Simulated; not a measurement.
**BeBH (triplet): B3LYP, wB97M-V over a scan of the distance B1–Be2, cc-pVDZ**

How well do these functionals follow the top wave-function level for BeBH (triplet) over a scan of the distance B1–Be2?

Method: cc-pVDZ, all electrons in the functionals; program: unnamed code, Gaussian basis.

Plan: B3LYP, wB97M-V, at 1.426 Å; 1.622 Å; 1.813 Å; 2.002 Å; 2.242 Å; 2.460 Å; 2.895 Å; 3.362 Å; 4.044 Å; 4.943 Å; 6.251 Å.

23 further runs of the same task are left out: 10 for a known fault of the program, 11 that didn't finish, 2 set aside as unsound or not needed.

## Step 1: The geometry

The geometry derives from a PBE0/def2-TZVP stationary point (not a proven minimum). One bond is set to the value named and the two fragments are kept rigid.

3 atoms, charge 0, spin multiplicity 3.

Atoms are counted from 1 here; the program's logs count them from 0.

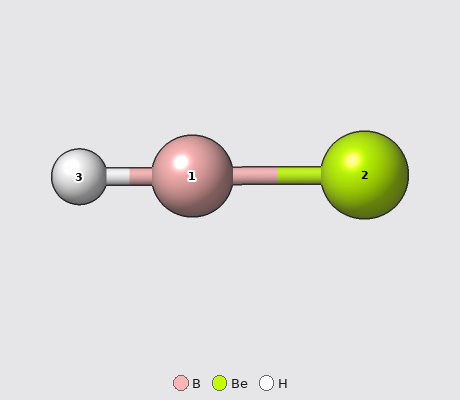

The structure; boron pink, beryllium green, hydrogen white; atoms are numbered from 1 in the order of the file.

As a file:

```xyz
3

B     0.0000    0.0000    0.2078
Be    0.0000    0.0000   -1.6050
H     0.0000    0.0000    1.3972
```

No dispersion term is added; wB97M-V holds VV10 nonlocal correlation. B3LYP takes the VWN-RPA correlation.

The geometry shown and the zero of energy belong to the point 1.813 Å. The yardstick, FCI, and other wave-function levels (R restricted, U unrestricted, valence and pair active spaces) come from earlier runs.

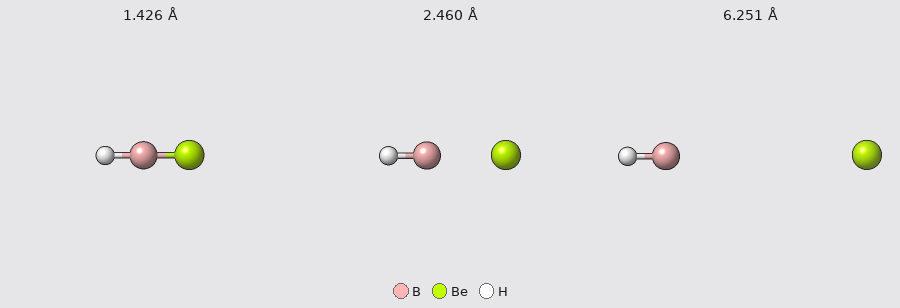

Three points of the scan; sticks are drawn by distance.

## Step 2: B3LYP, 1.426 Å

Input file in.yaml:

```yaml
crystal:
  periodic: [false, false, false]
  atoms:
    - {symbol: B, position_ang: [0.000000, 0.000000, 0.078868]}
    - {symbol: Be, position_ang: [0.000000, 0.000000, -1.347132]}
    - {symbol: H, position_ang: [0.000000, 0.000000, 1.268263]}
basis:
  gaussian: {orbitals: cc-pVDZ}
magnetization: {spin_polarized: true, initial_magnetization: 2}
hamiltonian: {xc: {name: B3LYP}}
```

On the command line:

```sh
dft run in.yaml --threads 1 --pin off --events-out ev --progress --plain --max-ram 2393MiB
```

The program printed:

```text
Functional definition: B3LYP
  name "B3LYP"
  cite "Stephens, Devlin, Chabalowski & Frisch, J. Phys. Chem. 98, 11623 (1994) doi:10.1021/j100096a001"
  cite "Becke, Phys. Rev. A 38, 3098 (1988) doi:10.1103/PhysRevA.38.3098"
  cite "Lee, Yang & Parr, Phys. Rev. B 37, 785 (1988) doi:10.1103/PhysRevB.37.785"
  cite "Vosko, Wilk & Nusair, Can. J. Phys. 58, 1200 (1980) doi:10.1139/p80-159"
  parameter a0 = 0.2
  parameter ax = 0.72
  parameter ac = 0.81
  exchange = (1 - a0 - ax)*slater_x + ax*b88_x + a0*exact_x
  correlation = (1 - ac)*vwn_rpa_c + ac*lyp_c
350 factors; their error is unknown
mean field evaluation 1: about -1084.1614 eV, gradient 2.0e1 eV
mean field evaluation 2: about -1077.3290 eV, gradient 3.0e1 eV
mean field evaluation 4: about -1087.7909 eV, gradient 4.8e-1 eV
mean field evaluation 8: about -1087.7807 eV, gradient 1.5e-2 eV
mean field evaluation 16: about -1087.7807 eV, gradient 4.1e-5 eV
mean field evaluation 32: about -1087.7517 eV, gradient 4.3e-1 eV
mean field -1087.78073511 eV, -39.9752046911 hartree, gradient 5.5e-6 eV, S^2 2.003020; 4 other end points of the search recorded, 0 dependent functions left out
reference -1087.78092159 eV, -39.9752115441 hartree; 6, 4 occupied and 27, 29 virtual orbitals, 350 factors
Total energy: -1087.78092159 eV, -39.9752115441 hartree
```

Run time: 1.7 s. Hardware: 1 thread of Arm Neoverse V1, shared host.

From the report: ⟨S²⟩ of the determinant 2.003 (pure triplet: 2.00).

## Step 3: B3LYP, 1.622 Å

Input file in.yaml:

```yaml
crystal:
  periodic: [false, false, false]
  atoms:
    - {symbol: B, position_ang: [0.000000, 0.000000, 0.144202]}
    - {symbol: Be, position_ang: [0.000000, 0.000000, -1.477798]}
    - {symbol: H, position_ang: [0.000000, 0.000000, 1.333597]}
basis:
  gaussian: {orbitals: cc-pVDZ}
magnetization: {spin_polarized: true, initial_magnetization: 2}
hamiltonian: {xc: {name: B3LYP}}
```

The command is unchanged.

The program printed, cut to the lines that bear on the results:

```text
Functional definition: B3LYP
  name "B3LYP"
  cite "Stephens, Devlin, Chabalowski & Frisch, J. Phys. Chem. 98, 11623 (1994) doi:10.1021/j100096a001"
  cite "Becke, Phys. Rev. A 38, 3098 (1988) doi:10.1103/PhysRevA.38.3098"
  cite "Lee, Yang & Parr, Phys. Rev. B 37, 785 (1988) doi:10.1103/PhysRevB.37.785"
  cite "Vosko, Wilk & Nusair, Can. J. Phys. 58, 1200 (1980) doi:10.1139/p80-159"
[...]
350 factors; their error is unknown
[...]
mean field -1088.85516843 eV, -40.0146893874 hartree, gradient 1.5e-5 eV, S^2 2.007473; 7 other end points of the search recorded, 0 dependent functions left out
reference -1088.85535088 eV, -40.0146960924 hartree; 6, 4 occupied and 27, 29 virtual orbitals, 350 factors
Total energy: -1088.85535088 eV, -40.0146960924 hartree
```

It took 2.4 s on 1 thread of Arm Neoverse V1, shared host.

From the report: ⟨S²⟩ of the determinant 2.007 (pure triplet: 2.00).

## Step 4: B3LYP, 1.813 Å

Input file in.yaml:

```yaml
crystal:
  periodic: [false, false, false]
  atoms:
    - {symbol: B, position_ang: [0.000000, 0.000000, 0.207806]}
    - {symbol: Be, position_ang: [0.000000, 0.000000, -1.605007]}
    - {symbol: H, position_ang: [0.000000, 0.000000, 1.397201]}
basis:
  gaussian: {orbitals: cc-pVDZ}
magnetization: {spin_polarized: true, initial_magnetization: 2}
hamiltonian: {xc: {name: B3LYP}}
```

The command is unchanged.

The program printed, cut to the lines that bear on the results:

```text
Functional definition: B3LYP
  name "B3LYP"
  cite "Stephens, Devlin, Chabalowski & Frisch, J. Phys. Chem. 98, 11623 (1994) doi:10.1021/j100096a001"
  cite "Becke, Phys. Rev. A 38, 3098 (1988) doi:10.1103/PhysRevA.38.3098"
  cite "Lee, Yang & Parr, Phys. Rev. B 37, 785 (1988) doi:10.1103/PhysRevB.37.785"
  cite "Vosko, Wilk & Nusair, Can. J. Phys. 58, 1200 (1980) doi:10.1139/p80-159"
[...]
350 factors; their error is unknown
[...]
mean field -1089.16740347 eV, -40.0261638133 hartree, gradient 9.9e-6 eV, S^2 2.002833; 6 other end points of the search recorded, 0 dependent functions left out
reference -1089.16758714 eV, -40.0261705632 hartree; 6, 4 occupied and 27, 29 virtual orbitals, 350 factors
Total energy: -1089.16758714 eV, -40.0261705632 hartree
```

Wall time 2.3 s (1 thread of Arm Neoverse V1, shared host).

From the report: ⟨S²⟩ of the determinant 2.003 (pure triplet: 2.00).

## Step 5: B3LYP, 2.002 Å

Input file in.yaml:

```yaml
crystal:
  periodic: [false, false, false]
  atoms:
    - {symbol: B, position_ang: [0.000000, 0.000000, 0.270868]}
    - {symbol: Be, position_ang: [0.000000, 0.000000, -1.731132]}
    - {symbol: H, position_ang: [0.000000, 0.000000, 1.460263]}
basis:
  gaussian: {orbitals: cc-pVDZ}
magnetization: {spin_polarized: true, initial_magnetization: 2}
hamiltonian: {xc: {name: B3LYP}}
```

Same command.

The program printed, cut to the lines that bear on the results:

```text
Functional definition: B3LYP
  name "B3LYP"
  cite "Stephens, Devlin, Chabalowski & Frisch, J. Phys. Chem. 98, 11623 (1994) doi:10.1021/j100096a001"
  cite "Becke, Phys. Rev. A 38, 3098 (1988) doi:10.1103/PhysRevA.38.3098"
  cite "Lee, Yang & Parr, Phys. Rev. B 37, 785 (1988) doi:10.1103/PhysRevB.37.785"
  cite "Vosko, Wilk & Nusair, Can. J. Phys. 58, 1200 (1980) doi:10.1139/p80-159"
[...]
350 factors; their error is unknown
[...]
mean field -1088.98231047 eV, -40.0193617709 hartree, gradient 5.5e-6 eV, S^2 2.004007; 3 other end points of the search recorded, 0 dependent functions left out
reference -1088.98249899 eV, -40.0193686991 hartree; 6, 4 occupied and 27, 29 virtual orbitals, 350 factors
Total energy: -1088.98249899 eV, -40.0193686991 hartree
```

Run time: 0.99 s. Hardware: 1 thread of Arm Neoverse V1, shared host.

From the report: ⟨S²⟩ of the determinant 2.004 (pure triplet: 2.00).

From 1.813 Å: +0.185 eV.

## Step 6: B3LYP, 2.242 Å

Input file in.yaml:

```yaml
crystal:
  periodic: [false, false, false]
  atoms:
    - {symbol: B, position_ang: [0.000000, 0.000000, 0.350868]}
    - {symbol: Be, position_ang: [0.000000, 0.000000, -1.891132]}
    - {symbol: H, position_ang: [0.000000, 0.000000, 1.540263]}
basis:
  gaussian: {orbitals: cc-pVDZ}
magnetization: {spin_polarized: true, initial_magnetization: 2}
hamiltonian: {xc: {name: B3LYP}}
```

The command is unchanged.

The program printed, cut to the lines that bear on the results:

```text
Functional definition: B3LYP
  name "B3LYP"
  cite "Stephens, Devlin, Chabalowski & Frisch, J. Phys. Chem. 98, 11623 (1994) doi:10.1021/j100096a001"
  cite "Becke, Phys. Rev. A 38, 3098 (1988) doi:10.1103/PhysRevA.38.3098"
  cite "Lee, Yang & Parr, Phys. Rev. B 37, 785 (1988) doi:10.1103/PhysRevB.37.785"
  cite "Vosko, Wilk & Nusair, Can. J. Phys. 58, 1200 (1980) doi:10.1139/p80-159"
[...]
350 factors; their error is unknown
[...]
mean field -1088.44719296 eV, -39.9996965651 hartree, gradient 1.9e-5 eV, S^2 2.007623; 0 other end points of the search recorded, 0 dependent functions left out
reference -1088.44738577 eV, -39.9997036511 hartree; 6, 4 occupied and 27, 29 virtual orbitals, 350 factors
Total energy: -1088.44738577 eV, -39.9997036511 hartree
```

It took 0.54 s on 1 thread of Arm Neoverse V1, shared host.

From the report: ⟨S²⟩ of the determinant 2.008 (pure triplet: 2.00).

From 1.813 Å: +0.720 eV.

## Step 7: B3LYP, 2.460 Å

Input file in.yaml:

```yaml
crystal:
  periodic: [false, false, false]
  atoms:
    - {symbol: B, position_ang: [0.000000, 0.000000, 0.423535]}
    - {symbol: Be, position_ang: [0.000000, 0.000000, -2.036465]}
    - {symbol: H, position_ang: [0.000000, 0.000000, 1.612930]}
basis:
  gaussian: {orbitals: cc-pVDZ}
magnetization: {spin_polarized: true, initial_magnetization: 2}
hamiltonian: {xc: {name: B3LYP}}
```

Launched as before.

The program printed, cut to the lines that bear on the results:

```text
Functional definition: B3LYP
  name "B3LYP"
  cite "Stephens, Devlin, Chabalowski & Frisch, J. Phys. Chem. 98, 11623 (1994) doi:10.1021/j100096a001"
  cite "Becke, Phys. Rev. A 38, 3098 (1988) doi:10.1103/PhysRevA.38.3098"
  cite "Lee, Yang & Parr, Phys. Rev. B 37, 785 (1988) doi:10.1103/PhysRevB.37.785"
  cite "Vosko, Wilk & Nusair, Can. J. Phys. 58, 1200 (1980) doi:10.1139/p80-159"
[...]
350 factors; their error is unknown
[...]
mean field -1087.88873735 eV, -39.9791737002 hartree, gradient 7.3e-5 eV, S^2 2.015709; 0 other end points of the search recorded, 0 dependent functions left out
reference -1087.88893443 eV, -39.9791809425 hartree; 6, 4 occupied and 27, 29 virtual orbitals, 350 factors
Total energy: -1087.88893443 eV, -39.9791809425 hartree
```

It took 0.57 s on 1 thread of Arm Neoverse V1, shared host.

From the report: ⟨S²⟩ of the determinant 2.016 (pure triplet: 2.00).

From 1.813 Å: +1.279 eV.

## Step 8: B3LYP, 2.895 Å

Input file in.yaml:

```yaml
crystal:
  periodic: [false, false, false]
  atoms:
    - {symbol: B, position_ang: [0.000000, 0.000000, 0.568535]}
    - {symbol: Be, position_ang: [0.000000, 0.000000, -2.326465]}
    - {symbol: H, position_ang: [0.000000, 0.000000, 1.757930]}
basis:
  gaussian: {orbitals: cc-pVDZ}
magnetization: {spin_polarized: true, initial_magnetization: 2}
hamiltonian: {xc: {name: B3LYP}}
```

The command is unchanged.

The program printed, cut to the lines that bear on the results:

```text
Functional definition: B3LYP
  name "B3LYP"
  cite "Stephens, Devlin, Chabalowski & Frisch, J. Phys. Chem. 98, 11623 (1994) doi:10.1021/j100096a001"
  cite "Becke, Phys. Rev. A 38, 3098 (1988) doi:10.1103/PhysRevA.38.3098"
  cite "Lee, Yang & Parr, Phys. Rev. B 37, 785 (1988) doi:10.1103/PhysRevB.37.785"
  cite "Vosko, Wilk & Nusair, Can. J. Phys. 58, 1200 (1980) doi:10.1139/p80-159"
[...]
350 factors; their error is unknown
[...]
mean field -1086.98350953 eV, -39.9459071913 hartree, gradient 3.5e-5 eV, S^2 2.051724; 0 other end points of the search recorded, 0 dependent functions left out
reference -1086.98371558 eV, -39.9459147635 hartree; 6, 4 occupied and 27, 29 virtual orbitals, 350 factors
Total energy: -1086.98371558 eV, -39.9459147635 hartree
```

It took 0.51 s on 1 thread of Arm Neoverse V1, shared host.

From the report: ⟨S²⟩ of the determinant 2.052 (pure triplet: 2.00).

From 1.813 Å: +2.184 eV.

## Step 9: B3LYP, 3.362 Å

Input file in.yaml:

```yaml
crystal:
  periodic: [false, false, false]
  atoms:
    - {symbol: B, position_ang: [0.000000, 0.000000, -0.724202]}
    - {symbol: Be, position_ang: [0.000000, 0.000000, 2.637798]}
    - {symbol: H, position_ang: [0.000000, 0.000000, -1.913597]}
basis:
  gaussian: {orbitals: cc-pVDZ}
magnetization: {spin_polarized: true, initial_magnetization: 2}
hamiltonian: {xc: {name: B3LYP}}
```

The command is unchanged.

The program printed, cut to the lines that bear on the results:

```text
Functional definition: B3LYP
  name "B3LYP"
  cite "Stephens, Devlin, Chabalowski & Frisch, J. Phys. Chem. 98, 11623 (1994) doi:10.1021/j100096a001"
  cite "Becke, Phys. Rev. A 38, 3098 (1988) doi:10.1103/PhysRevA.38.3098"
  cite "Lee, Yang & Parr, Phys. Rev. B 37, 785 (1988) doi:10.1103/PhysRevB.37.785"
  cite "Vosko, Wilk & Nusair, Can. J. Phys. 58, 1200 (1980) doi:10.1139/p80-159"
[...]
350 factors; their error is unknown
[...]
mean field -1086.53426458 eV, -39.9293977440 hartree, gradient 7.2e-6 eV, S^2 2.044345; 3 other end points of the search recorded, 0 dependent functions left out
reference -1086.53448098 eV, -39.9294056965 hartree; 6, 4 occupied and 27, 29 virtual orbitals, 350 factors
Total energy: -1086.53448098 eV, -39.9294056965 hartree
```

Wall time 0.63 s (1 thread of Arm Neoverse V1, shared host).

From the report: ⟨S²⟩ of the determinant 2.044 (pure triplet: 2.00).

From 1.813 Å: +2.633 eV.

## Step 10: B3LYP, 4.044 Å

Input file in.yaml:

```yaml
crystal:
  periodic: [false, false, false]
  atoms:
    - {symbol: B, position_ang: [0.000000, 0.000000, 0.951535]}
    - {symbol: Be, position_ang: [0.000000, 0.000000, -3.092465]}
    - {symbol: H, position_ang: [0.000000, 0.000000, 2.140930]}
basis:
  gaussian: {orbitals: cc-pVDZ}
magnetization: {spin_polarized: true, initial_magnetization: 2}
hamiltonian: {xc: {name: B3LYP}}
```

Same command.

The program printed, cut to the lines that bear on the results:

```text
Functional definition: B3LYP
  name "B3LYP"
  cite "Stephens, Devlin, Chabalowski & Frisch, J. Phys. Chem. 98, 11623 (1994) doi:10.1021/j100096a001"
  cite "Becke, Phys. Rev. A 38, 3098 (1988) doi:10.1103/PhysRevA.38.3098"
  cite "Lee, Yang & Parr, Phys. Rev. B 37, 785 (1988) doi:10.1103/PhysRevB.37.785"
  cite "Vosko, Wilk & Nusair, Can. J. Phys. 58, 1200 (1980) doi:10.1139/p80-159"
[...]
350 factors; their error is unknown
[...]
mean field -1086.36910518 eV, -39.9233282479 hartree, gradient 1.6e-5 eV, S^2 2.007165; 4 other end points of the search recorded, 0 dependent functions left out
reference -1086.36933949 eV, -39.9233368587 hartree; 6, 4 occupied and 27, 29 virtual orbitals, 350 factors
Total energy: -1086.36933949 eV, -39.9233368587 hartree
```

Run time: 0.69 s. Hardware: 1 thread of Arm Neoverse V1, shared host.

From the report: ⟨S²⟩ of the determinant 2.007 (pure triplet: 2.00).

From 1.813 Å: +2.798 eV.

## Step 11: B3LYP, 4.943 Å

Input file in.yaml:

```yaml
crystal:
  periodic: [false, false, false]
  atoms:
    - {symbol: B, position_ang: [0.000000, 0.000000, 1.251202]}
    - {symbol: Be, position_ang: [0.000000, 0.000000, -3.691798]}
    - {symbol: H, position_ang: [0.000000, 0.000000, 2.440597]}
basis:
  gaussian: {orbitals: cc-pVDZ}
magnetization: {spin_polarized: true, initial_magnetization: 2}
hamiltonian: {xc: {name: B3LYP}}
```

Launched as before.

The program printed, cut to the lines that bear on the results:

```text
Functional definition: B3LYP
  name "B3LYP"
  cite "Stephens, Devlin, Chabalowski & Frisch, J. Phys. Chem. 98, 11623 (1994) doi:10.1021/j100096a001"
  cite "Becke, Phys. Rev. A 38, 3098 (1988) doi:10.1103/PhysRevA.38.3098"
  cite "Lee, Yang & Parr, Phys. Rev. B 37, 785 (1988) doi:10.1103/PhysRevB.37.785"
  cite "Vosko, Wilk & Nusair, Can. J. Phys. 58, 1200 (1980) doi:10.1139/p80-159"
[...]
350 factors; their error is unknown
[...]
mean field -1086.34042713 eV, -39.9222743491 hartree, gradient 2.0e-5 eV, S^2 2.001330; 4 other end points of the search recorded, 0 dependent functions left out
reference -1086.34067251 eV, -39.9222833667 hartree; 6, 4 occupied and 27, 29 virtual orbitals, 350 factors
Total energy: -1086.34067251 eV, -39.9222833667 hartree
```

Wall time 0.69 s (1 thread of Arm Neoverse V1, shared host).

From the report: ⟨S²⟩ of the determinant 2.001 (pure triplet: 2.00).

From 1.813 Å: +2.827 eV.

## Step 12: B3LYP, 6.251 Å

Input file in.yaml:

```yaml
crystal:
  periodic: [false, false, false]
  atoms:
    - {symbol: B, position_ang: [0.000000, 0.000000, 1.687202]}
    - {symbol: Be, position_ang: [0.000000, 0.000000, -4.563798]}
    - {symbol: H, position_ang: [0.000000, 0.000000, 2.876597]}
basis:
  gaussian: {orbitals: cc-pVDZ}
magnetization: {spin_polarized: true, initial_magnetization: 2}
hamiltonian: {xc: {name: B3LYP}}
```

Launched as before.

The program printed, cut to the lines that bear on the results:

```text
Functional definition: B3LYP
  name "B3LYP"
  cite "Stephens, Devlin, Chabalowski & Frisch, J. Phys. Chem. 98, 11623 (1994) doi:10.1021/j100096a001"
  cite "Becke, Phys. Rev. A 38, 3098 (1988) doi:10.1103/PhysRevA.38.3098"
  cite "Lee, Yang & Parr, Phys. Rev. B 37, 785 (1988) doi:10.1103/PhysRevB.37.785"
  cite "Vosko, Wilk & Nusair, Can. J. Phys. 58, 1200 (1980) doi:10.1139/p80-159"
[...]
350 factors; their error is unknown
[...]
mean field -1086.33824178 eV, -39.9221940388 hartree, gradient 1.2e-5 eV, S^2 2.001097; 4 other end points of the search recorded, 0 dependent functions left out
reference -1086.33850675 eV, -39.9222037765 hartree; 6, 4 occupied and 27, 29 virtual orbitals, 350 factors
Total energy: -1086.33850675 eV, -39.9222037765 hartree
```

Run time: 0.6 s. Hardware: 1 thread of Arm Neoverse V1, shared host.

From the report: ⟨S²⟩ of the determinant 2.001 (pure triplet: 2.00).

From 1.813 Å: +2.829 eV.

## Step 13: wB97M-V, 1.426 Å

Input file in.yaml:

```yaml
crystal:
  periodic: [false, false, false]
  atoms:
    - {symbol: B, position_ang: [0.000000, 0.000000, 0.078868]}
    - {symbol: Be, position_ang: [0.000000, 0.000000, -1.347132]}
    - {symbol: H, position_ang: [0.000000, 0.000000, 1.268263]}
basis:
  gaussian: {orbitals: cc-pVDZ}
magnetization: {spin_polarized: true, initial_magnetization: 2}
hamiltonian: {xc: {name: wB97M-V}}
output: {orbitals: {seedname: orbitals}}
```

Same command.

The program printed, cut to the lines that bear on the results:

```text
Functional definition: wB97M-V
  name "wB97M-V"
  cite "Mardirossian & Head-Gordon, J. Chem. Phys. 144, 214110 (2016) doi:10.1063/1.4952647"
  cite "Becke, J. Chem. Phys. 107, 8554 (1997) doi:10.1063/1.475007"
  cite "Vydrov & Van Voorhis, J. Chem. Phys. 133, 244103 (2010) doi:10.1063/1.3521275"
  # Of w^i u^j: cxij and so on, Table III.
[...]
  gx(w, u) = 1 - cx + cx01*u + cx10*w
  gss(w, u) = css00 + css04*u^4 + css10*w + css20*w^2 + css43*w^4*u^3
  gos(w, u) = cos00 + cos10*w + (cos20 + cos21*u)*w^2 + (cos60 + cos61*u)*w^6
[...]
      + integral(e_c_pw_mod_opposite_spin*gos(b97_w_opposite, b97_u_opposite)) + vv10(b, c)
350 factors; their error is unknown
123 factors; integrals over basis functions are off by at most 2.5e-5 eV
[...]
mean field -1086.72914861 eV, -39.9365596001 hartree, gradient 1.2e-5 eV, S^2 2.001474; 1 other end points of the search recorded, 0 dependent functions left out
reference -1086.72918179 eV, -39.9365608194 hartree; 6, 4 occupied and 27, 29 virtual orbitals, 350 factors
Total energy: -1086.72918179 eV, -39.9365608194 hartree
```

It took 4.8 s on 1 thread of Arm Neoverse V1, shared host.

From the report: ⟨S²⟩ of the determinant 2.001 (pure triplet: 2.00).

## Step 14: wB97M-V, 1.622 Å

Input file in.yaml:

```yaml
crystal:
  periodic: [false, false, false]
  atoms:
    - {symbol: B, position_ang: [0.000000, 0.000000, 0.144202]}
    - {symbol: Be, position_ang: [0.000000, 0.000000, -1.477798]}
    - {symbol: H, position_ang: [0.000000, 0.000000, 1.333597]}
basis:
  gaussian: {orbitals: cc-pVDZ}
magnetization: {spin_polarized: true, initial_magnetization: 2}
hamiltonian: {xc: {name: wB97M-V}}
output: {forces: true, orbitals: {seedname: orbitals}}
```

Same command.

The program printed, cut to the lines that bear on the results:

```text
Functional definition: wB97M-V
  name "wB97M-V"
  cite "Mardirossian & Head-Gordon, J. Chem. Phys. 144, 214110 (2016) doi:10.1063/1.4952647"
  cite "Becke, J. Chem. Phys. 107, 8554 (1997) doi:10.1063/1.475007"
  cite "Vydrov & Van Voorhis, J. Chem. Phys. 133, 244103 (2010) doi:10.1063/1.3521275"
  # Of w^i u^j: cxij and so on, Table III.
[...]
  gx(w, u) = 1 - cx + cx01*u + cx10*w
  gss(w, u) = css00 + css04*u^4 + css10*w + css20*w^2 + css43*w^4*u^3
  gos(w, u) = cos00 + cos10*w + (cos20 + cos21*u)*w^2 + (cos60 + cos61*u)*w^6
[...]
      + integral(e_c_pw_mod_opposite_spin*gos(b97_w_opposite, b97_u_opposite)) + vv10(b, c)
307 factors; integrals over basis functions are off by at most 1.1e-3 eV
123 factors; integrals over basis functions are off by at most 2.4e-5 eV
[...]
mean field -1087.63778364 eV, -39.9699513216 hartree, gradient 1.6e-6 eV, S^2 2.004001; 4 other end points of the search recorded, 0 dependent functions left out
[...]
reference -1087.63781590 eV, -39.9699525069 hartree; 6, 4 occupied and 27, 29 virtual orbitals, 307 factors
WARN: the results are in doubt because the forces break the atoms' symmetry
Total energy: -1087.63781590 eV, -39.9699525069 hartree
Atom 0 at     0.000000     0.000000     0.144202 Å, force    -0.656715    -0.242416     2.571339 eV/Å
Atom 1 at     0.000000     0.000000    -1.477798 Å, force     0.277831     0.102557    -2.684105 eV/Å
Atom 2 at     0.000000     0.000000     1.333597 Å, force     0.378883     0.139859     0.112767 eV/Å
Dipole moment:    -0.222368    -0.082085    -0.105827 e Å
In doubt: the forces break the atoms' symmetry
```

It took 8 s on 1 thread of Arm Neoverse V1, shared host.

From the report: ⟨S²⟩ of the determinant 2.004 (pure triplet: 2.00). Mind the lines of doubt at the end of the log.

(Part 1 of 2 ends here.)
